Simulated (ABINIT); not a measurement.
Related calculations, starting from SnO2 (Imma).

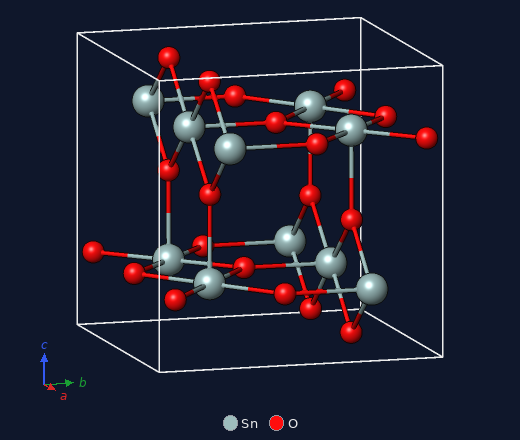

The structure (tin teal, oxygen red). Some periodic images of atoms are drawn too.

Symmetry: Imma, No. 74, orthorhombic system. Conventional cell: a = 6.498 Å, b = 6.829 Å, c = 6.828 Å, α = 90.00°, β = 90.00°, γ = 90.00°. Nearest to Sn lie 6 O at 2.09 to 2.10 Å. Nearest to Sn lie 6 O at 2.09 Å. Nearest to O lie 3 Sn at 2.09 to 2.10 Å. Nearest to O lie 3 Sn at 2.09 Å. Farther neighbours and most contacts between anions are not listed.

```xyz
12
Lattice="-3.2489 3.4145 3.4140 3.2489 -3.4145 3.4140 3.2489 3.4145 -3.4140" Properties=species:S:1:pos:R:3 pbc="T T T"
Sn    0.0000    5.1217    1.6824
Sn    3.2489   -1.7072    1.7316
Sn    1.6244    1.7072    1.7070
Sn   -1.6244    1.7072    1.7070
O     1.6421    1.7072   -0.3858
O     3.2489    3.0287    1.7347
O     4.8557    1.7072   -0.3858
O     3.2489    0.3858    1.7347
O     0.0000    3.0287    1.6793
O     0.0000    0.3858    1.6793
O    -1.6068    1.7072    3.7998
O     1.6068    1.7072    3.7998
```

The cell and positions are those that the Materials Project relaxed with its own functionals (PBE, PBE+U or r2SCAN), kept fixed. This is not the form that SnO2 usually takes at ambient conditions.

G0W0 on LDA (2×2×2 mesh, Godby-Needs plasmon pole), bands and screening cutoff raised together. Program: ABINIT 10.8.3.

```
                             run  1000 / bands  G0W0 gap (eV)
420 bands, screening to 149.7 eV         2.381          1.944
 231 bands, screening to 89.8 eV         4.329          1.919
 174 bands, screening to 67.5 eV         5.747          1.956
 137 bands, screening to 50.9 eV         7.299          2.122
 112 bands, screening to 37.6 eV         8.929          2.447
```

Fit the values against 1000 / bands by a straight line and predict the withheld run, 310 bands, screening to 116.7 eV (1000 / bands = 3.226). How good is the prediction?

Least squares: the means are x = 5.737 and y = 2.078 eV; Σ(x − x̄)(y − ȳ) = 1.919 and Σ(x − x̄)² = 25.87, so the slope is 0.07416.

G0W0: 1.652 +0.0742 x eV, with an r.m.s. residual of 0.104 eV. It predicts 1.891 eV; the run gave 1.915 eV, a miss of +0.024 eV, 5 % of the range of the series. The miss is well under the scatter of the fit, which is partly luck.

With all rows in place the slope between neighbours lies between -0.03433 and +0.1995, so the series is no line and its intercept is not to be trusted.

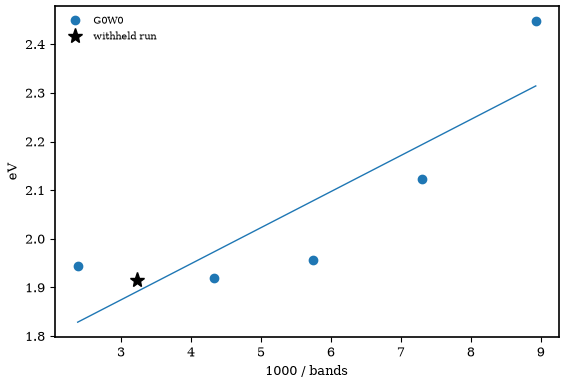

The fit and the withheld run.

Limits: not at the basis limit; no spin-orbit coupling; coarse k mesh.

Wall times in the study that this comes from, which may hold more runs than are used here (ABINIT, LDA, SnO2, 12 atoms, cutoff 42 Ha), on shared hosts:

| run | k-mesh | bands | screening cutoff | frequencies | hardware | wall time |
| --- | --- | --- | --- | --- | --- | --- |
| SCF | 4×4×4 | – | – | – | 8 MPI ranks of AMD EPYC 9B45 (Zen 5) | 2.4 min |
| states at fixed density | 2×2×2 | 462 | – | – | 5 MPI ranks of AMD EPYC 9B45 (Zen 5) | 5.9 min |
| screening | 2×2×2 | 112 | 1.4 Ha | plasmon pole | 8 MPI ranks of AMD EPYC 9B45 (Zen 5) | 35 s |
| G0W0 self-energy | 2×2×2 | 112 | 1.4 Ha | plasmon pole | 8 MPI ranks of AMD EPYC 9B45 (Zen 5) | 5.9 s |
| screening | 2×2×2 | 137 | 1.9 Ha | plasmon pole | 8 MPI ranks of AMD EPYC 9B45 (Zen 5) | 51 s |
| G0W0 self-energy | 2×2×2 | 137 | 1.9 Ha | plasmon pole | 8 MPI ranks of AMD EPYC 9B45 (Zen 5) | 7.1 s |
| screening | 2×2×2 | 174 | 2.5 Ha | plasmon pole | 8 MPI ranks of AMD EPYC 9B45 (Zen 5) | 77 s |
| G0W0 self-energy | 2×2×2 | 174 | 2.5 Ha | plasmon pole | 8 MPI ranks of AMD EPYC 9B45 (Zen 5) | 9.3 s |
| screening | 2×2×2 | 231 | 3.3 Ha | plasmon pole | 8 MPI ranks of AMD EPYC 9B45 (Zen 5) | 2 min |
| G0W0 self-energy | 2×2×2 | 231 | 3.3 Ha | plasmon pole | 8 MPI ranks of AMD EPYC 9B45 (Zen 5) | 17 s |
| screening | 2×2×2 | 310 | 4.3 Ha | plasmon pole | 8 MPI ranks of AMD EPYC 9B45 (Zen 5) | 3 min |
| G0W0 self-energy | 2×2×2 | 310 | 4.3 Ha | plasmon pole | 8 MPI ranks of AMD EPYC 9B45 (Zen 5) | 32 s |
| screening | 2×2×2 | 420 | 5.5 Ha | plasmon pole | 8 MPI ranks of AMD EPYC 9B45 (Zen 5) | 5.1 min |
| G0W0 self-energy | 2×2×2 | 420 | 5.5 Ha | plasmon pole | 8 MPI ranks of AMD EPYC 9B45 (Zen 5) | 79 s |

Each time is that of one step. Some steps read the files of earlier runs, which need not all be listed here.

[Paths, hosts, dates, memory and timing lines, banners, echoed tables and standing remarks are left out of the program output.]

[Logs are printed without paths, hosts, clocks, repeated set-up lines and the standing remarks that a program may print on its own settings, such as how far it seeks lower states.]

[Runs of the session that timed out or met a known fault of the program may be left out.]

[Hosts, paths, dates, database ids (printed as entryN), source tags and the programs' standing remarks are cut or masked in the printed files.]

[G0W0 gaps are taken among the corrected bands and points alone; a level outside them can change the order at an edge.]

[Where the unnamed code stands beside ABINIT at settings called matched, ABINIT's density can come from a denser mesh and the files from another edition; pairs whose starting gaps differed by over 0.03 eV were left out, so agreement reads better than it is.]
